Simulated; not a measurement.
# BaTiO3: symmetry broken, then relaxed

The task, for BaTiO3: disturb the structure and relax it again.

Program: an electronic-structure code. Level of theory: DFT PBE, scalar-relativistic, plane waves, PAW. These are calculated values, not measurements.

1 further run of the same task is left out (set aside as unsound or not needed). Runs told in other sessions of the task aren't counted.

## Step 1: The system as given

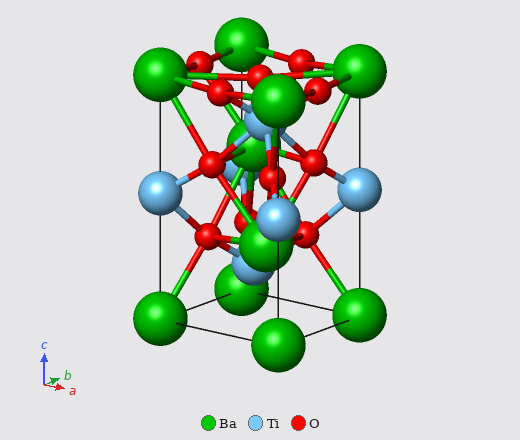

The starting structure, seen slightly off an axis (barium green, titanium blue, oxygen red). The cell drawn here is the conventional one.

Structure file:

```xyz
5
Lattice="2.8631 1.6530 2.3563 -2.8631 1.6530 2.3563 0.0000 -3.3060 2.3563" Properties=species:S:1:pos:R:3 pbc="T T T"
Ba    0.0000    0.0000    0.0350
Ti    0.0000    0.0000    3.6701
O     0.0000   -1.6179    4.6055
O    -1.4011    0.8089    4.6055
O     1.4011    0.8089    4.6055
```

This cell was relaxed beforehand with the same method: volume 13.38 Å³/atom, gap on the mesh 2.63 eV.

## Step 2: Zero of energy

Reference values: F = -10159.6324 eV; pressure 0.01 GPa; largest force 0.002 eV/Å; gap on the mesh 2.63 eV. It was computed beforehand with the settings of the runs below.

## Step 3: Breaking the symmetry

All atoms moved at random, sigma 0.02 Å a component. Displacements in the unstrained cell, with the mean shift removed:

```csv
atom,ux (Å),uy (Å),uz (Å)
Ba1,0.005,0.029,0.043
Ti2,0.025,-0.012,-0.022
O3,-0.003,-0.033,0.011
O4,-0.019,0.013,-0.046
O5,-0.008,0.004,0.014
```

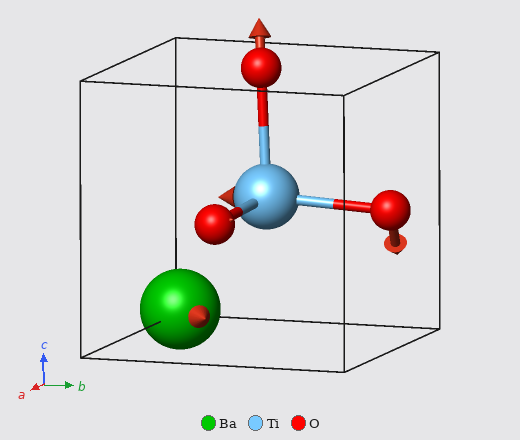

The displacements as arrows, enlarged. Each atom of the cell is drawn once.

## Step 4: The disturbed cell, one point

Input file input.yaml:

```yaml
crystal:
  lattice:
    - [2.863070668, 1.6529946209, 2.356300366]
    - [-2.863070668, 1.6529946209, 2.356300366]
    - [0.0, -3.3059892418, 2.356300366]
  atoms:
    - { symbol: Ba, position: [0.0148986769, 0.0131345323, 0.0051998987] }
    - { symbol: Ti, position: [0.5193008863, 0.5104284438, 0.5186338214] }
    - { symbol: O, position: [0.486040717, 0.4871640314, 0.9859820085] }
    - { symbol: O, position: [0.4798091576, 0.9758892531, 0.4792842234] }
    - { symbol: O, position: [0.9786505623, 0.4920837395, 0.4896000481] }
basis:
  ecutwfc: 420
kpoints:
  mp_grid: { grid: [6, 6, 6] }
hamiltonian:
  xc: pbe
scf:
  occupations: { method: gaussian, width: 0.05 }
output:
  forces: true
  stress: true
  eigenvalues: true
```

Started as:

```console
$ dft run input.yaml --threads 1 --pin off --max-ram 2560MiB --backend cpu --events-out ev --progress --plain --runs-dir out
```

The log of the run, shortened:

```text
Warning: RAYON_NUM_THREADS=1 ignored (pool sized by the plan → 1); use --threads N
[...]
Pseudopotentials: kind: paw
Pseudopotential: Ba, paw, valence charge 10, recommended cutoff 420 eV (normal), Ba.paw
Pseudopotential: Ti, paw, valence charge 12, recommended cutoff 420 eV (normal), Ti.paw
Pseudopotential: O, paw, valence charge 6, recommended cutoff 420 eV (normal), O.paw
Functional definition: PBE
[...]
Crystal: 5 atoms, lattice volume = 66.909 Å³
Basis set: ecut = 420 eV, 1333 PW (Γ), exchange–correlation on 60×60×60 points (8 copies of the dense FFT grid, shifted against one another)
Bands: 25, of which v1, the nominal top of the filled ones, is band 20 counted from 1 (19 counted from 0)
Symmetry: 1 space group operations
Space group: P1 (ITA 1), of the structure as read, at distance tolerance 4.1e-5 Å
k-points: 112 of 216 (time reversal used)
[...]
SCF iter   1: F=—  HF=-10159.594738 eV  |F-HF|=—  |Δ(HF+E_count)|=         —  Δρ=1.52e-3  dr2=1.11e-3  ethr=1.77e-3  ⟨swp⟩=6.1  Hψ=14000  notcnv=0
[...]
SCF iter   6: F=-10159.595561 eV  HF=-10159.595561 eV  |F-HF|=9.68e-10  |Δ(HF+E_count)|=   5.54e-9  Δρ=2.66e-6  dr2=2.53e-9  ethr=9.43e-11  ⟨swp⟩=7.2  Hψ=13501  notcnv=0
[...]
SCF converged after 6 iterations
Free energy (F): -10159.595561 eV
[...]
E sigma→0 (E₀):  -10159.595561 eV
Fermi energy:    10.850424 eV
[...]
--- Forces (eV/Å), atoms counted from 1 ---
  atom   1  Ba     0.04690844    -0.21414892    -0.30394069
  atom   2  Ti    -0.20642269     0.20326036     0.32168509
  atom   3  O      0.09971989     0.42610647    -0.21848766
  atom   4  O      0.13611588    -0.16475928     0.34146014
  atom   5  O     -0.07632398    -0.25045617    -0.14074111
[...]
--- Stress (GPa, compression-positive) ---
       -0.881515       0.271592       0.705861
        0.271592      -1.336600       0.305031
        0.705861       0.305031      -0.595598
  P = ⅓ Tr σ = -0.9379 GPa (-9.379 kbar)
--- Band table (eV; the first three rows and the last of 112) ---
  k-point 0: bands = ["-46.6780", "-22.9417", "-22.9210", "-22.9179", "-15.0547", "-7.0376", "-6.3978", "-6.3458", "-0.2352", "-0.2285", "-0.2146", "7.4185", "7.4554", "7.4653", "8.2814", "8.3248", "8.6315", "9.0427", "9.1722", "9.1997", "12.0478", "12.1897", "12.3400", "13.9960", "14.0526"]
[...]
```

Run time: 19 s. Hardware: 1 thread of Arm Neoverse V1, shared host; peak memory 0.42 GiB.

(Continued in part 2 of 2.)
